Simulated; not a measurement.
## Geometry relaxation, with input and output: InP3 (part 1 of 2)

System: InP3 (8 atoms in the cell).
Method: DFT LDA, scalar-relativistic, plane waves, PAW, no spin polarisation.

The structure derives from an entry of the Crystallography Open Database. It belongs to a series of runs on one base structure; here: relaxed functional: LDA. Figures and captions count atoms from 1; the log counts them from 0 in places.

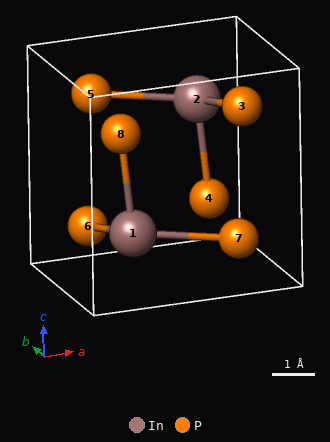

**Figure 1.** The input geometry (ball-and-stick view of the cell of the calculation, seen slightly off an axis; atoms are numbered from 1 in the order of the input). An atom can appear more than once, as a periodic image. Near neighbours in the periodic cell (some may lie outside the picture): In has 6 P at 2.64 to 2.90 Å; P has 2 In at 2.64 to 2.90 Å and 2 P at 2.20 Å.

### The input
```yaml
crystal:
  lattice:
    - [3.7244993001, 2.1503406735, 3.295]
    - [-3.7244993001, 2.1503406735, 3.295]
    - [0.0, -4.300681347, 3.295]
  atoms:
    - { symbol: In, position: [0.2755, 0.2755, 0.2755] }
    - { symbol: In, position: [0.7245, 0.7245, 0.7245] }
    - { symbol: P, position: [0.7963, 0.2414, 0.7963] }
    - { symbol: P, position: [0.7963, 0.7963, 0.2414] }
    - { symbol: P, position: [0.2414, 0.7963, 0.7963] }
    - { symbol: P, position: [0.2037, 0.7586, 0.2037] }
    - { symbol: P, position: [0.7586, 0.2037, 0.2037] }
    - { symbol: P, position: [0.2037, 0.2037, 0.7586] }
basis:
  ecutwfc: 420
kpoints:
  mp_grid: { grid: [6, 6, 6] }
hamiltonian:
  xc: lda
scf:
  occupations: { method: gaussian, width: 0.1 }
output:
  forces: true
  stress: true
  eigenvalues: true
relax:
  adjacent_minimum: "off"
  f_tol: 0.01
  max_steps: 60
  cell: { stress_tol: 0.05 }
```

Machine: 2 threads of Arm Neoverse N1, 98 GiB of memory available, shared host.

Command:
```bash
dft run input.yaml --threads 2 --pin off --max-ram 5120MiB --backend cpu --events-out ev --progress --plain --runs-dir out
```

### Output
```
Engine: dft, aarch64-unknown-linux-gnu
Pseudopotentials: kind: paw
Pseudopotential: In, paw, valence charge 13, recommended cutoff 420 eV (normal), In.paw
Pseudopotential: P, paw, valence charge 5, recommended cutoff 420 eV (normal), P.paw
Functional definition: SPW92
  exchange = slater_x
  correlation = pw_c
Crystal: 8 atoms, lattice volume = 158.337 Å³
Basis set: ecut = 420 eV, 3089 PW (Γ)
Bands: 36, of which v1, the nominal top of the filled ones, is band 28 counted from 1 (27 counted from 0)
Symmetry: 12 space group operations
Space group: R-3m (ITA 166), of the structure as read, at distance tolerance 5.4e-5 Å
k-points: 32 of 216
Non-local potential: In, projectors of the file, l = 0: 2, l = 1: 2, l = 2: 2, l = 3: 2
Non-local potential: P, projectors of the file, l = 0: 2, l = 1: 2, l = 2: 2
PAW form: soft (Blöchl's): semilocal exchange-correlation on the pseudo side does not see the compensation charge
PAW frozen core: In, regenerated for the run's functional, and the local potential with it (the file was generated under x = pbe(κ = 0.804, μ = 0.2195149727645171), c = pbe(β = 0.06672455060314922))
PAW frozen core: P, regenerated for the run's functional, and the local potential with it (the file was generated under x = pbe(κ = 0.804, μ = 0.2195149727645171), c = pbe(β = 0.06672455060314922))
PAW one-centre angular grid: In, 590 points (default); XC on 64 Gauss nodes
PAW one-centre angular grid: P, 110 points (default); XC on 64 Gauss nodes
Initial density: superposition of atomic densities (neutral atoms: chi_scale 0, normalization atom), corrected by the library's trained network
Initial wavefunctions: pseudopotential atomic-orbital guess
Functional: x = slater, c = lda
SCF iter   1: F=—  HF=-15270.930003 eV  |F-HF|=—  |Δ(HF+E_count)|=         —  Δρ=6.70e-3  dr2=5.51e-2  ethr=1.77e-3  ⟨swp⟩=9.5  Hψ=6347  notcnv=0  defer=1
preconditioner: auto → Kerker (q_TF=auto, 2.294 Å⁻¹)  [metal: Δε(μ)=0.077 eV  Ē_g=11.585 eV  σ=0.100 eV  W_gap=0.37  n_scr=26 (ndim 8)  ℏωp=22.1 eV  f_vac=0.000  D(μ)=1.07/eV (n_scr^D=0)]
SCF iter   2: F=—  HF=-15270.920872 eV  |F-HF|=—  |Δ(HF+E_count)|=   9.13e-3  Δρ=3.74e-3  dr2=2.07e-2  ethr=9.84e-5  ⟨swp⟩=2.1  Hψ=1902  notcnv=0  defer=2
SCF iter   3: F=—  HF=-15270.914699 eV  |F-HF|=—  |Δ(HF+E_count)|=   6.17e-3  Δρ=5.19e-4  dr2=6.36e-4  ethr=3.70e-5  ⟨swp⟩=3.0  Hψ=2126  notcnv=0  defer=2
SCF iter   4: F=—  HF=-15270.914553 eV  |F-HF|=—  |Δ(HF+E_count)|=   1.46e-4  Δρ=1.43e-4  dr2=5.36e-5  ethr=1.14e-6  ⟨swp⟩=2.9  Hψ=2220  notcnv=0  defer=2
SCF iter   5: F=—  HF=-15270.914544 eV  |F-HF|=—  |Δ(HF+E_count)|=   9.29e-6  Δρ=3.95e-5  dr2=2.92e-6  ethr=9.58e-8  ⟨swp⟩=3.0  Hψ=2099  notcnv=0  defer=2
SCF iter   6: F=—  HF=-15270.914544 eV  |F-HF|=—  |Δ(HF+E_count)|=   2.30e-7  Δρ=1.19e-5  dr2=2.89e-7  ethr=5.21e-9  ⟨swp⟩=2.0  Hψ=2018  notcnv=0  defer=2
SCF iter   7: F=-15270.914544 eV  HF=-15270.914544 eV  |F-HF|=1.68e-8  |Δ(HF+E_count)|=   3.79e-8  Δρ=3.84e-6  dr2=3.23e-8  ethr=1.79e-10  ⟨swp⟩=12.0  Hψ=5825  notcnv=0
SCF 1 converged in 7 iterations: F = -15270.914544 eV  dr2 = 3.23e-8
  greatest PAW one-centre occupation: 0.983 electrons in one spin orbital (limit 2), on the In atom at site 1 (counted from 0), in its partial waves of l = 2
relax step   1: F+E_penalty+E_count = -15270.91454432 eV  Δ(F+E_penalty+E_count) = +0.000e0 eV  max|allowed force component| = 9.801e-2 eV/Å  Δτ_max = 0.0000 Å  P = -1.912 GPa  Ω = 158.337 Å³  (7 SCF iters, dr2 threshold 1.00e-7 eV, accepted)
Crystal: 8 atoms, lattice volume = 148.796 Å³
Basis set: ecut = 420 eV, 2885 PW (Γ)
Initial density: handed on by an earlier stage of this run
Initial wavefunctions: those handed on with the density
iter 1 solved again at ethr=2.76e-5 eV; its pass at ethr=3.10e-3 eV (dr2=1.55e-2 eV) is discarded
SCF iter   1: F=—  HF=-15270.928081 eV  |F-HF|=—  |Δ(HF+E_count)|=         —  Δρ=3.35e-3  dr2=1.50e-2  ethr=2.76e-5  ⟨swp⟩=2.1  Hψ=6925  notcnv=0
preconditioner: auto → Kerker (q_TF=auto, 2.318 Å⁻¹)  [metal: Δε(μ)=0.075 eV  Ē_g=11.748 eV  σ=0.100 eV  W_gap=0.39  n_scr=26 (ndim 8)  ℏωp=22.8 eV  f_vac=0.000  D(μ)=0.64/eV (n_scr^D=0)]
SCF iter   2: F=—  HF=-15270.924960 eV  |F-HF|=—  |Δ(HF+E_count)|=   3.12e-3  Δρ=1.90e-3  dr2=5.27e-3  ethr=2.67e-5  ⟨swp⟩=1.2  Hψ=1157  notcnv=0
SCF iter   3: F=—  HF=-15270.923655 eV  |F-HF|=—  |Δ(HF+E_count)|=   1.31e-3  Δρ=2.76e-4  dr2=1.37e-4  ethr=9.41e-6  ⟨swp⟩=2.4  Hψ=1686  notcnv=0
SCF iter   4: F=—  HF=-15270.923642 eV  |F-HF|=—  |Δ(HF+E_count)|=   1.26e-5  Δρ=7.04e-5  dr2=1.32e-5  ethr=2.44e-7  ⟨swp⟩=2.9  Hψ=2191  notcnv=0
SCF iter   5: F=-15270.923640 eV  HF=-15270.923640 eV  |F-HF|=2.34e-7  |Δ(HF+E_count)|=   2.15e-6  Δρ=1.87e-5  dr2=6.63e-7  ethr=1.43e-9  ⟨swp⟩=7.3  Hψ=6461  notcnv=0
SCF 2 converged in 5 iterations: F = -15270.923640 eV  dr2 = 6.63e-7
relax step   2: F+E_penalty+E_count = -15270.92363951 eV  Δ(F+E_penalty+E_count) = -9.095e-3 eV  max|allowed force component| = 1.484e-1 eV/Å  Δτ_max = 0.0488 Å  P = +2.036 GPa  Ω = 148.796 Å³  energy of the carried Pulay correction = +2.828e-3 eV  (5 SCF iters, dr2 threshold 8.00e-7 eV, accepted)
Crystal: 8 atoms, lattice volume = 153.286 Å³
Basis set: ecut = 420 eV, 2981 PW (Γ)
iter 1 solved again at ethr=8.44e-6 eV; its pass at ethr=3.10e-3 eV (dr2=4.73e-3 eV) is discarded
SCF iter   1: F=—  HF=-15270.955762 eV  |F-HF|=—  |Δ(HF+E_count)|=         —  Δρ=1.79e-3  dr2=4.65e-3  ethr=8.44e-6  ⟨swp⟩=2.3  Hψ=6730  notcnv=0
preconditioner: auto → Resta (q_TF=auto, 2.307 Å⁻¹)  ε∞=4.7  [insulator: Δε(μ)=0.152 eV  Ē_g=11.664 eV  σ=0.100 eV  W_gap=0.58  n_scr=26 (ndim 8)  ℏωp=22.4 eV  f_vac=0.000  D(μ)=0.68/eV (n_scr^D=0)  ε∞_Penn≈4.7]
SCF iter   2: F=—  HF=-15270.954616 eV  |F-HF|=—  |Δ(HF+E_count)|=   1.15e-3  Δρ=8.94e-4  dr2=1.04e-3  ethr=8.30e-6  ⟨swp⟩=2.3  Hψ=1950  notcnv=0
SCF iter   3: F=—  HF=-15270.954345 eV  |F-HF|=—  |Δ(HF+E_count)|=   2.72e-4  Δρ=1.68e-4  dr2=4.32e-5  ethr=1.86e-6  ⟨swp⟩=2.6  Hψ=1725  notcnv=0
SCF iter   4: F=—  HF=-15270.954339 eV  |F-HF|=—  |Δ(HF+E_count)|=   5.79e-6  Δρ=2.81e-5  dr2=1.24e-6  ethr=7.72e-8  ⟨swp⟩=2.6  Hψ=1853  notcnv=0
SCF iter   5: F=-15270.954339 eV  HF=-15270.954339 eV  |F-HF|=7.29e-9  |Δ(HF+E_count)|=   1.52e-7  Δρ=6.10e-6  dr2=4.44e-8  ethr=1.43e-9  ⟨swp⟩=8.2  Hψ=5457  notcnv=0
SCF 3 converged in 5 iterations: F = -15270.954339 eV  dr2 = 4.44e-8
relax step   3: F+E_penalty+E_count = -15270.95433886 eV  Δ(F+E_penalty+E_count) = -3.070e-2 eV  max|allowed force component| = 1.459e-2 eV/Å  Δτ_max = 0.0288 Å  P = -0.081 GPa  Ω = 153.286 Å³  energy of the carried Pulay correction = +1.475e-3 eV  (5 SCF iters, dr2 threshold 8.00e-7 eV, accepted)
Crystal: 8 atoms, lattice volume = 153.027 Å³
iter 1 solved again at ethr=2.02e-8 eV; its pass at ethr=3.10e-3 eV (dr2=1.13e-5 eV) is discarded
SCF iter   1: F=—  HF=-15270.954547 eV  |F-HF|=—  |Δ(HF+E_count)|=         —  Δρ=9.58e-5  dr2=1.11e-5  ethr=2.02e-8  ⟨swp⟩=3.8  Hψ=6339  notcnv=0
preconditioner: auto → Resta (q_TF=auto, 2.307 Å⁻¹)  ε∞=4.7  [insulator: Δε(μ)=0.150 eV  Ē_g=11.666 eV  σ=0.100 eV  W_gap=0.58  n_scr=26 (ndim 8)  ℏωp=22.5 eV  f_vac=0.000  D(μ)=0.69/eV (n_scr^D=0)  ε∞_Penn≈4.7]
SCF iter   2: F=—  HF=-15270.954544 eV  |F-HF|=—  |Δ(HF+E_count)|=   2.20e-6  Δρ=5.32e-5  dr2=3.44e-6  ethr=1.98e-8  ⟨swp⟩=1.0  Hψ=1152  notcnv=0
SCF iter   3: F=—  HF=-15270.954543 eV  |F-HF|=—  |Δ(HF+E_count)|=   8.42e-7  Δρ=4.88e-6  dr2=3.51e-8  ethr=6.15e-9  ⟨swp⟩=2.7  Hψ=1692  notcnv=0
SCF iter   4: F=-15270.954543 eV  HF=-15270.954543 eV  |F-HF|=5.42e-10  |Δ(HF+E_count)|=   1.75e-9  Δρ=1.03e-6  dr2=1.81e-9  ethr=3.90e-11  ⟨swp⟩=7.5  Hψ=5341  notcnv=0
SCF 4 converged in 4 iterations: F = -15270.954543 eV  dr2 = 1.81e-9
relax step   4: F+E_penalty+E_count = -15270.95454349 eV  Δ(F+E_penalty+E_count) = -2.046e-4 eV  max|allowed force component| = 6.478e-3 eV/Å  Δτ_max = 0.0013 Å  P = +0.014 GPa  Ω = 153.027 Å³  energy of the carried Pulay correction = +1.552e-3 eV  (4 SCF iters, dr2 threshold 2.18e-8 eV, accepted)
Initial wavefunctions: pseudopotential atomic-orbital guess (no wavefunctions were taken with the density)
iter 1 solved again at ethr=3.95e-7 eV; its pass at ethr=3.10e-3 eV (dr2=2.21e-4 eV) is discarded
SCF iter   1: F=—  HF=-15270.953207 eV  |F-HF|=—  |Δ(HF+E_count)|=         —  Δρ=4.06e-5  dr2=3.26e-7  ethr=3.95e-7  ⟨swp⟩=4.2  Hψ=9716  notcnv=0
SCF iter   2: F=—  HF=-15270.953204 eV  |F-HF|=—  |Δ(HF+E_count)|=   3.61e-6  Δρ=2.03e-5  dr2=7.50e-8  ethr=5.83e-10  ⟨swp⟩=3.1  Hψ=2260  notcnv=0
SCF iter   3: F=—  HF=-15270.953204 eV  |F-HF|=—  |Δ(HF+E_count)|=   1.02e-7  Δρ=3.73e-6  dr2=3.33e-9  ethr=1.34e-10  ⟨swp⟩=2.4  Hψ=2059  notcnv=0
SCF iter   4: F=-15270.953204 eV  HF=-15270.953204 eV  |F-HF|=3.64e-12  |Δ(HF+E_count)|=   2.85e-9  Δρ=1.43e-7  dr2=2.13e-11  ethr=1.00e-12  ⟨swp⟩=7.5  Hψ=6358  notcnv=0
SCF 5 converged in 4 iterations: F = -15270.953204 eV  dr2 = 2.13e-11
relax step   5: F+E_penalty+E_count = -15270.95320366 eV  Δ(F+E_penalty+E_count) = +1.340e-3 eV  max|allowed force component| = 6.668e-3 eV/Å  Δτ_max = 0.0000 Å  P = +0.004 GPa  Ω = 153.027 Å³  stress off target by 3.84e-3 GPa  SCF on the basis re-selected at this cell (its energy is not comparable with the rows above)  (4 SCF iters)
```

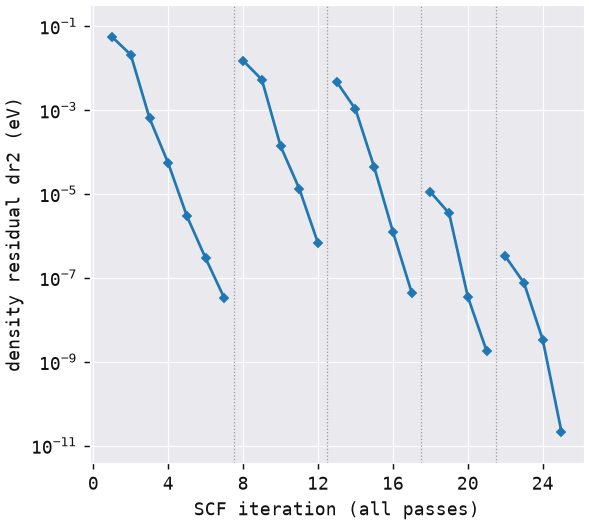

**Figure 2.** Convergence of the self-consistent field: density residual dr2 against the SCF iteration. The dotted lines part the SCF passes of the relaxation: geometry steps, rejected trials and re-solves on a re-selected basis. The 5 passes take 4 to 7 iterations each, 25 in all.

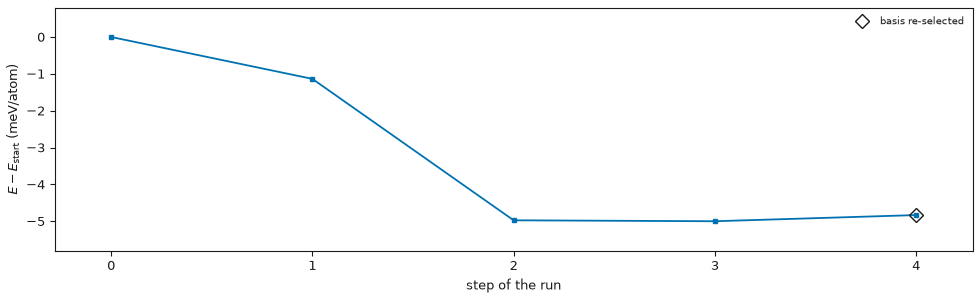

**Figure 3.** Progress of the relaxation, step by step (the first geometry is step 0 here and step 1 in the log).

Run time: the LDA cell relaxation behind this (8 atoms in its input) took 65 s of wall time on 2 threads of Arm Neoverse N1. The machine was shared with other jobs. The program was a development build.
